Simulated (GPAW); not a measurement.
Consider KBiO3 (Pm-3m).

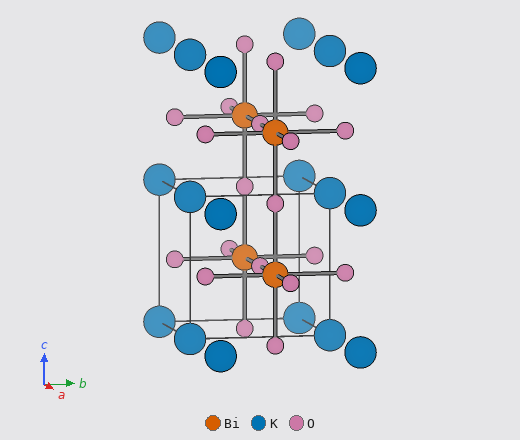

The structure (bismuth orange, potassium blue, oxygen pink). 2×1×2 cells are drawn. Some periodic images of atoms are drawn too.

```xyz
5
Lattice="4.2842 0.0000 0.0000 0.0000 4.2842 0.0000 0.0000 0.0000 4.2842" Properties=species:S:1:pos:R:3 pbc="T T T"
Bi    2.1421    2.1421    2.1421
K     0.0000    0.0000    0.0000
O     0.0000    2.1421    2.1421
O     2.1421    0.0000    2.1421
O     2.1421    2.1421    0.0000
```

Absorber: atom 2, with 12 O at 3.03 Å (cuboctahedral, site symmetry m-3m). Method: GPAW, LDA, excited-electron core hole (neutral cell), 10-atom cell with 6.1 Å between holes, 7×7×7 k points, dipole transitions, Gaussian full width 0.9 eV up to 4 eV, rising linearly to 3.5 eV at 25 eV, without spin-orbit coupling.

**Question.** Where do the maxima of the K K edge fall?

Main maxima up to 30 eV above the zero (height): 9.2 eV (3.82), 17.9 eV (0.77), 22.8 eV (1.59) and 28.0 eV (1.44). A K edge sees empty p states on the absorber. The total-energy difference is 3608.62 eV. One term is added: -19.73 eV, since the hole is spin-paired here and a spin-polarised one costs that much less in the free atom (computed apart). The photon energy is then 3588.89 eV. The tabulated edge of the element is 3608.4 eV. The functional leaves an error in such absolute values: in the free atom LDA prices this hole 11.1 eV below PBE (computed apart), and PBE is itself good to a few eV.

The K K spectrum (energy from the lowest empty level; intensity scaled to a mean of 1 over the first 20 eV):

```
E (eV)  intensity
  -2.0       0.00
  -0.5       0.00
   1.0       0.00
   2.5       0.00
   4.0       0.25
   5.5       0.71
   7.0       1.62
   8.5       3.12
  10.0       3.20
  11.5       1.51
  13.0       0.34
  14.5       0.38
  16.0       0.59
  17.5       0.76
  19.0       0.71
  20.5       0.83
  22.0       1.43
  23.5       1.50
  25.0       1.12
  26.5       1.26
  28.0       1.44
  29.5       1.34
  31.0       1.39
```

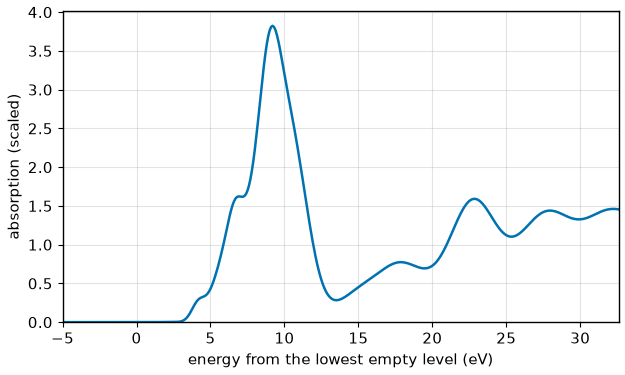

The K K edge.

The unit cell's mesh shows no gap over 0.35 eV. That is right for a metallic compound; for a small-gap or correlated insulator it would be the fault of the functional or of the assumed magnetic order, and the hole would be screened too well. The holes are only 6.1 Å apart, so the shape is probably not converged with cell size; no larger cell was run here. Lifetime broadening is put in by hand, and intensities beyond about 20 eV depend on it and on the partial waves. The structure is a computed Materials Project entry and may be a hypothetical form.

Run times and hardware (GPAW, LDA, KBiO3, cutoff 500 eV), all on 2 MPI ranks of Arm Neoverse V2, shared host:

| run | atoms | k-mesh | spectrum's k-mesh | empty bands | core hole | wall time |
| --- | --- | --- | --- | --- | --- | --- |
| SCF | 5 | 6×6×6 | – | – | – | 11 s |
| core-level spectrum | 10 | 5×5×5 | 7×7×7 | 96 | XCH | 2.3 min |

[Banner, clock and machine lines of the logs are left out without a mark of their own.]

[Logs are printed without paths, hosts, clocks, repeated set-up lines and the standing remarks that a program may print on its own settings, such as how far it seeks lower states.]

[Hosts, paths, dates, database ids (printed as entryN), source tags and the programs' standing remarks are cut or masked in the printed files.]

[Lists of maxima count a maximum above −3 eV only where it reaches 4 % of the highest in the window and stands out from its surroundings by 2 % of it (1.5 % where it reaches 55 %); shoulders and weaker maxima are passed over, and of the rest the first, up to two pre-edge ones and the few strongest are named.]
